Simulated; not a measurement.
# Formation energy of V_F in ScOF

An F vacancy (V_F) in ScOF (P2₁/c), in a supercell of 96 atoms. The total energies were computed with PBEsol. Formation energies are given with chemical potentials of the pure elements. For F this is the F-rich limit, where the defect costs the most; other conditions shift all charge states alike. Each straight piece belongs to one charge state, whose charge is the slope; dots mark the transition levels.

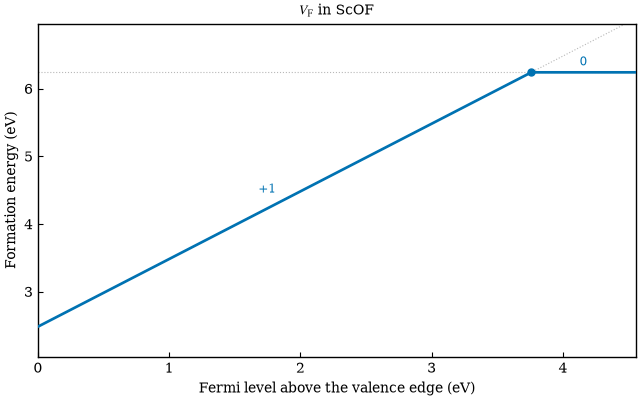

As the Fermi level rises through the gap, the lowest state goes +1 → 0. The transition level is ε(+1/0) = 3.76 eV, counted from the valence edge.

| charge state | formation energy at the valence edge (eV) | at the conduction edge (eV) |
| --- | --- | --- |
| +1 | 2.48 | 7.04 |
| 0 | 6.24 | 6.24 |

Charge states from +1 to 0 were run. Charged states carry corrections for the periodic images and the potential's zero, of up to 0.07 eV. The gap of 4.55 eV is that of PBEsol, which is as a rule too small; with a hybrid functional levels can move by an eV or more too. Whether ScOF takes this structure at room conditions isn't tested here.

Measured cost of this study's runs, whether or not they are used above, all on 4 threads of Intel Xeon 6975P-C (Granite Rapids), shared host:

| run | level | formula | atoms | charge | k-mesh | cutoff | wall time |
| --- | --- | --- | --- | --- | --- | --- | --- |
| relaxation of atoms | PBEsol | Sc32O32F31 | 95 | +1 | 1×1×1 | 420 eV | 33 s |
| relaxation of atoms | PBEsol, spin-polarised | Sc32O32F31 | 95 | 0 | 1×1×1 | 420 eV | 60 s |
| relaxation of atoms | PBEsol | ScOF | 24 | 0 | 2×1×2 | 420 eV | 2.2 s |
| SCF, from a saved state | PBEsol | Sc32O32F31 | 95 | +1 | 1×1×1 | 420 eV | 5.7 s |
| SCF, from a saved state | PBEsol, spin-polarised | Sc32O32F31 | 95 | 0 | 1×1×1 | 420 eV | 22 s |
| SCF and fields at the nuclei, from a saved state | PBEsol, spin-polarised | Sc32O32F31 | 95 | 0 | 1×1×1 | 420 eV | 19 s |
| SCF | PBEsol | ScOF | 24 | 0 | 2×1×2 | 420 eV | 1.6 s |
| SCF and bands | PBEsol | ScOF | 12 | 0 | 6×6×6 | 420 eV | 15 s |
| place-levels (post-processing) | PBEsol | Sc32O32F31 | 95 | 0 | – | – | 0.17 s |

Each time is that of one step. Some steps read the files of earlier runs, which need not all be listed here.
